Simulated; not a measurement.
**BeTe: phonon calculation**

The run: phonon calculation of BeTe (2 atoms in the cell). Method and program: DFT, PBEsol, PAW with the program's default frozen-core files, scalar-relativistic; harmonic phonons by finite displacements, no spin polarisation.

The structure derives from an entry of the Crystallography Open Database. It belongs to a series of runs on one base structure; here: zone-centre phonons by PAW. Figures and captions count atoms from 1; the log counts them from 0 in places.

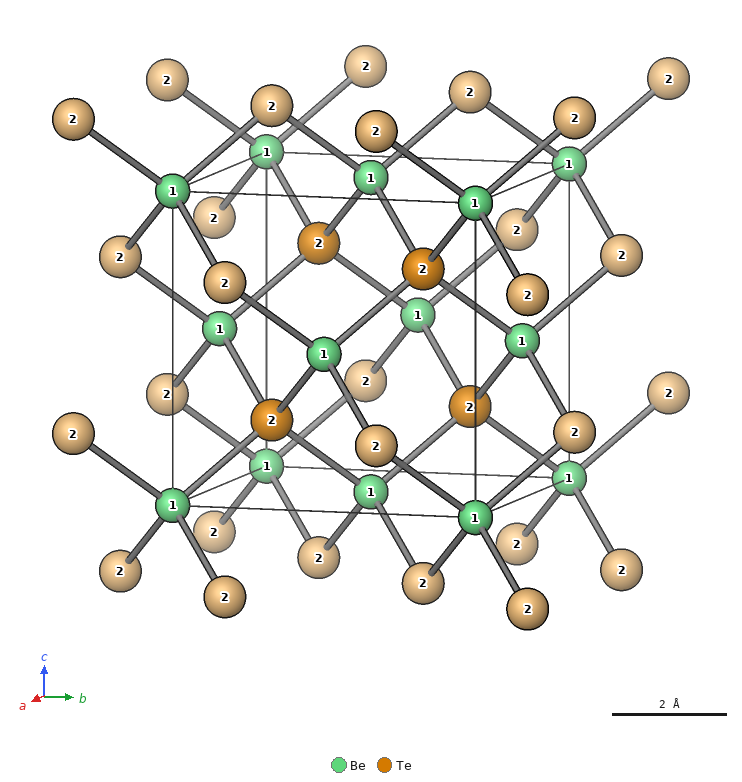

Fig. 1: The structure as given in the input (ball-and-stick view of the cell 4 times as large as that of the calculation, set on its symmetry axes, seen slightly off an axis; neighbours outside the cell are drawn fainter; atoms are numbered from 1 in the order of the input). Near neighbours in the crystal (not all of them lie inside the picture): Be has 4 Te at 2.43 Å; Te has 4 Be at 2.43 Å.

Input file:
```yaml
crystal:
  lattice:
    - [2.8027758361, 2.8027758361, 0.0]
    - [-2.8027758361, 2.8027758361, 0.0]
    - [0.0, 2.8027758361, 2.8027758361]
  atoms:
    - { symbol: Be, position: [0.0, 0.0, 0.0] }
    - { symbol: Te, position: [0.75, 0.25, 0.5] }
kpoints:
  mp_grid: { grid: [8, 8, 8] }
scf:
  occupations: { method: fixed }
hamiltonian:
  xc: pbesol
  pseudopotentials: { kind: paw }
phonons:
  supercell: [1, 1, 1]
```

Hardware: 1 thread of Intel Xeon (Sapphire Rapids), 64 GiB of memory available, shared host.

Run as:
```bash
dft run input.yaml --threads 1 --pin off --max-ram 3072MiB --backend cpu --events-out ev --progress --plain --runs-dir out
```

Output:
```
Engine: dft, x86_64-unknown-linux-gnu
Pseudopotentials: kind: paw
Pseudopotential: Be, paw, valence charge 2, recommended cutoff 420 eV (normal), Be.paw
Pseudopotential: Te, paw, valence charge 16, recommended cutoff 420 eV (normal), Te.paw
Functional definition: PBEsol
  exchange = pbesol_x
  correlation = pbesol_c
Crystal: 2 atoms, lattice volume = 44.035 Å³
Basis set: ecut = 420 eV, 869 PW (Γ), exchange–correlation on 54×54×54 points (8 copies of the dense FFT grid, shifted against one another)
Bands: 13, of which v1, the nominal top of the filled ones, is band 9 counted from 1 (8 counted from 0)
Symmetry: 24 space group operations
k-points: 29 of 512 (time reversal used)
Non-local potential: Be, projectors of the file, l = 0: 2, l = 1: 2, l = 2: 1
Non-local potential: Te, projectors of the file, l = 0: 2, l = 1: 2, l = 2: 2, l = 3: 2
PAW form: soft (Blöchl's): semilocal exchange-correlation on the pseudo side does not see the compensation charge
PAW frozen core: Be, regenerated for the run's functional, and the local potential with it (the file was generated under x = pbe(κ = 0.804, μ = 0.2195149727645171), c = pbe(β = 0.06672455060314922))
PAW frozen core: Te, regenerated for the run's functional, and the local potential with it (the file was generated under x = pbe(κ = 0.804, μ = 0.2195149727645171), c = pbe(β = 0.06672455060314922))
PAW one-centre angular grid: Be, 110 points (default); XC on 64 Gauss nodes
PAW one-centre angular grid: Te, 590 points (default); XC on 64 Gauss nodes
Initial density: superposition of atomic densities (neutral atoms: chi_scale 0, normalization atom), corrected by the library's trained network
Initial wavefunctions: pseudopotential atomic-orbital guess
Functional: x = pbesol(κ = 0.804, μ = 0.12345679012345678), c = pbesol(β = 0.046)
SCF iter   1: F=—  HF=-6992.566820 eV  |F-HF|=—  |Δ(HF+E_count)|=         —  Δρ=2.58e-3  dr2=3.85e-3  ethr=1.77e-3  ⟨swp⟩=5.2  Hψ=2044  notcnv=0  defer=42
preconditioner: auto → none  [insulator: Δε(μ)=1.842 eV  Ē_g=10.358 eV  n_scr=14 (ndim 8)  ℏωp=15.8 eV  f_vac=0.009  ε∞_Penn≈3.3]
SCF iter   2: F=—  HF=-6992.565346 eV  |F-HF|=—  |Δ(HF+E_count)|=   1.47e-3  Δρ=8.04e-4  dr2=2.48e-4  ethr=2.14e-5  ⟨swp⟩=3.0  Hψ=751  notcnv=0  defer=52
SCF iter   3: F=—  HF=-6992.565291 eV  |F-HF|=—  |Δ(HF+E_count)|=   5.43e-5  Δρ=2.95e-4  dr2=2.92e-5  ethr=1.38e-6  ⟨swp⟩=2.0  Hψ=702  notcnv=0  defer=52
SCF iter   4: F=—  HF=-6992.565319 eV  |F-HF|=—  |Δ(HF+E_count)|=   2.79e-5  Δρ=1.12e-4  dr2=3.06e-6  ethr=1.62e-7  ⟨swp⟩=2.0  Hψ=438  notcnv=0  defer=49
SCF iter   5: F=—  HF=-6992.565324 eV  |F-HF|=—  |Δ(HF+E_count)|=   4.73e-6  Δρ=1.35e-5  dr2=1.41e-7  ethr=1.70e-8  ⟨swp⟩=2.8  Hψ=631  notcnv=0  defer=30
SCF iter   6: F=—  HF=-6992.565322 eV  |F-HF|=—  |Δ(HF+E_count)|=   1.81e-6  Δρ=3.06e-6  dr2=6.10e-9  ethr=7.81e-10  ⟨swp⟩=2.8  Hψ=613  notcnv=0  defer=24
SCF iter   7: F=—  HF=-6992.565322 eV  |F-HF|=—  |Δ(HF+E_count)|=   1.94e-9  Δρ=3.43e-7  dr2=9.66e-11  ethr=3.39e-11  ⟨swp⟩=2.7  Hψ=620  notcnv=0  defer=24
SCF iter   8: F=-6992.565322 eV  HF=-6992.565322 eV  |F-HF|=6.37e-12  |Δ(HF+E_count)|=  3.18e-11  Δρ=9.28e-8  dr2=6.84e-12  ethr=1.00e-12  ⟨swp⟩=6.4  Hψ=1647  notcnv=0
SCF 1 converged in 8 iterations: F = -6992.565322 eV  dr2 = 6.84e-12
  greatest PAW one-centre occupation: 0.998 electrons in one spin orbital (limit 2), on the Te atom at site 1 (counted from 0), in its partial waves of l = 2
Symmetry: 4 space group operations
k-points: 95 of 512 (time reversal used)
Initial density: handed on by an earlier stage of this run
Initial wavefunctions: those handed on with the density
iter 1 solved again at ethr=1.54e-8 eV; its pass at ethr=3.10e-3 eV (dr2=2.78e-6 eV) is discarded
SCF iter   1: F=—  HF=-6992.565279 eV  |F-HF|=—  |Δ(HF+E_count)|=         —  Δρ=8.93e-5  dr2=3.64e-6  ethr=1.54e-8  ⟨swp⟩=2.7  Hψ=6876  notcnv=0  defer=177
preconditioner: auto → none  [insulator: Δε(μ)=1.829 eV  Ē_g=10.350 eV  n_scr=14 (ndim 8)  ℏωp=15.8 eV  f_vac=0.007  ε∞_Penn≈3.3]
SCF iter   2: F=—  HF=-6992.565301 eV  |F-HF|=—  |Δ(HF+E_count)|=   2.19e-5  Δρ=3.44e-5  dr2=3.98e-7  ethr=1.54e-8  ⟨swp⟩=2.3  Hψ=1523  notcnv=0  defer=87
SCF iter   3: F=—  HF=-6992.565301 eV  |F-HF|=—  |Δ(HF+E_count)|=   1.87e-7  Δρ=6.24e-6  dr2=1.08e-8  ethr=2.21e-9  ⟨swp⟩=2.2  Hψ=1532  notcnv=0  defer=15
SCF iter   4: F=—  HF=-6992.565301 eV  |F-HF|=—  |Δ(HF+E_count)|=   6.29e-9  Δρ=1.82e-6  dr2=1.06e-9  ethr=6.00e-11  ⟨swp⟩=2.1  Hψ=2063  notcnv=0  defer=15
SCF iter   5: F=—  HF=-6992.565301 eV  |F-HF|=—  |Δ(HF+E_count)|=  2.66e-10  Δρ=1.74e-7  dr2=8.31e-12  ethr=5.88e-12  ⟨swp⟩=2.0  Hψ=2062  notcnv=0  defer=15
SCF iter   6: F=-6992.565301 eV  HF=-6992.565301 eV  |F-HF|=2.73e-12  |Δ(HF+E_count)|=  4.55e-12  Δρ=2.60e-8  dr2=4.35e-13  ethr=1.00e-12  ⟨swp⟩=6.0  Hψ=4786  notcnv=0
SCF 2 converged in 6 iterations: F = -6992.565301 eV  dr2 = 4.35e-13
iter 1 solved again at ethr=2.00e-8 eV; its pass at ethr=3.10e-3 eV (dr2=3.59e-6 eV) is discarded
SCF iter   1: F=—  HF=-6992.565278 eV  |F-HF|=—  |Δ(HF+E_count)|=         —  Δρ=1.38e-4  dr2=4.85e-6  ethr=2.00e-8  ⟨swp⟩=3.0  Hψ=8127  notcnv=0  defer=180
SCF iter   2: F=—  HF=-6992.565301 eV  |F-HF|=—  |Δ(HF+E_count)|=   2.27e-5  Δρ=6.43e-5  dr2=9.81e-7  ethr=2.00e-8  ⟨swp⟩=1.8  Hψ=1870  notcnv=0  defer=104
SCF iter   3: F=—  HF=-6992.565301 eV  |F-HF|=—  |Δ(HF+E_count)|=   1.33e-7  Δρ=1.35e-5  dr2=6.58e-8  ethr=5.45e-9  ⟨swp⟩=1.0  Hψ=1235  notcnv=0  defer=25
SCF iter   4: F=—  HF=-6992.565301 eV  |F-HF|=—  |Δ(HF+E_count)|=   2.38e-8  Δρ=9.86e-7  dr2=2.54e-10  ethr=3.66e-10  ⟨swp⟩=2.0  Hψ=2090  notcnv=0  defer=25
SCF iter   5: F=-6992.565301 eV  HF=-6992.565301 eV  |F-HF|=1.82e-12  |Δ(HF+E_count)|=  2.36e-11  Δρ=1.14e-7  dr2=2.77e-12  ethr=1.00e-12  ⟨swp⟩=5.0  Hψ=6036  notcnv=0
SCF 3 converged in 5 iterations: F = -6992.565301 eV  dr2 = 2.77e-12
SCF converged after 8 iterations
Free energy (F): -6992.565322 eV
Harris-Foulkes:  -6992.565322 eV  (|F-HF|=6.37e-12)
Internal energy: -6992.565322 eV  (E = F + TS)
E sigma→0 (E₀):  -6992.565322 eV
Fermi energy:    7.500468 eV
--- Per-component energies (eV) ---
  E_band       = -266.668556
  E_kinetic    = 200.494352
  E_local      = -1359.880313  (includes V_loc(G=0)·N_el)
  E_nonlocal   = -302.714748
  E_hartree    = 851.521443
  E_xc         = -142.534172
  E_vxc        = -124.504814  (∫ρ·V_xc dr)
  E_paw        = -4642.816858  (= ΣΔE_a)
  E_vpaw       = -383.105613  (= ΣTr[D̂ρ^β])
  E_aug_tail   = -0.000201  (compensation charges beyond the density's cutoff)
  E_ewald      = -1597.019173
  E_core_change = 0.384347  (= ΣΔE_core)
  E_smearing   = -0.000000  (= −TS)
  E_closure    = 0.000000  (closes the sum)
  Σ components = -6992.565322   (vs F -6992.565322, Δ=0.00e0)
--- Forces (eV/Å), atoms counted from 1 ---
  atom   1  Be    -0.00000000    -0.00000000    -0.00000000
  atom   2  Te     0.00000000    -0.00000000    -0.00000000
  max |Σ_I F_I| component: 3.70e-17 eV/Å
--- Band table (eV; the first three rows and the last of 29) ---
  k-point 0: bands = ["-28.7040", "-28.7040", "-28.7040", "-28.6894", "-28.6894", "-4.9269", "7.5005", "7.5005", "7.5005", "11.1092", "11.1092", "11.1092", "11.3298"]
  k-point 1: bands = ["-28.7042", "-28.7030", "-28.7030", "-28.6897", "-28.6889", "-4.7258", "6.3844", "6.8228", "6.8228", "10.7019", "12.0898", "12.0898", "12.3587"]
  k-point 2: bands = ["-28.7048", "-28.7005", "-28.7005", "-28.6903", "-28.6879", "-4.1670", "4.5627", "5.7802", "5.7802", "10.0443", "11.8459", "14.0013", "14.0013"]
  k-point 28: bands = ["-28.7016", "-28.7009", "-28.6970", "-28.6902", "-28.6877", "-3.0102", "2.8688", "3.7050", "4.2032", "12.7025", "13.0134", "13.0638", "13.7599"]
--- Phonons: 2 displaced members + reference (amplitude 0.0025 Å, Σ member SCF iterations 11) ---
  symmetry images taken by strict's conditions (phonons.symmetry_images: auto; settled by no image being taken that strict refuses)
  ASR residual: 2.764e-4 → 0.000e0 eV/Å²; symmetrization residual: 3.379e-5 eV/Å²
  largest component of a force at the reference: 3.7e-17 eV/Å
  ASR residual per site (eV/Å²): 4.07e-5 2.76e-4
  Γ frequencies (cm⁻¹): 0.00 0.00 0.00 469.92 469.92 469.92
  density of states and harmonic sums: on the 19×19×22 q-mesh, interpolated from the force constants of a 1×1×1 supercell (no non-analytic term)
  largest difference from the sums on the solved wave vectors: F 5.08e-1 eV, S 7.66e-4 and C_V 2.58e-4 eV/K
  zero-point energy: 0.104238 eV/cell   skipped modes (ω ≤ 0): 3   left out of the sums: 6.30e-5 of the cell's modes: C_V's classical limit lies that fraction below 3 k_B per atom; for a crystal, a wire or a layer, F and S can be off by more, and a phonons.interpolated_qmesh denser along its periods is the remedy for the sampling
```

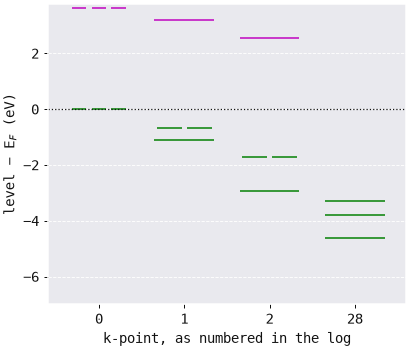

Fig. 2: Kohn–Sham levels near the Fermi level (dotted) at the few k-points that the log prints; levels within 0.02 eV of each other stand side by side. Among these points the highest filled and lowest empty levels are 2.54 eV apart; the gap on the full mesh, 1.84 eV, has an edge at a point that isn't printed.

Key numbers:

| quantity | value |
| --- | --- |
| outcome | converged |
| space group (tolerance 0.01 Å) | F-43m (216) |
| electrons treated | 18 |
| free energy | −6992.5653 eV |
| Fermi energy | 7.500 eV |
| gap on the k-point mesh | 1.84 eV |
| largest force (length of the vector) | under 0.001 eV/Å |
| wall time | 6.7 s |
| peak memory | 0.42 GiB |
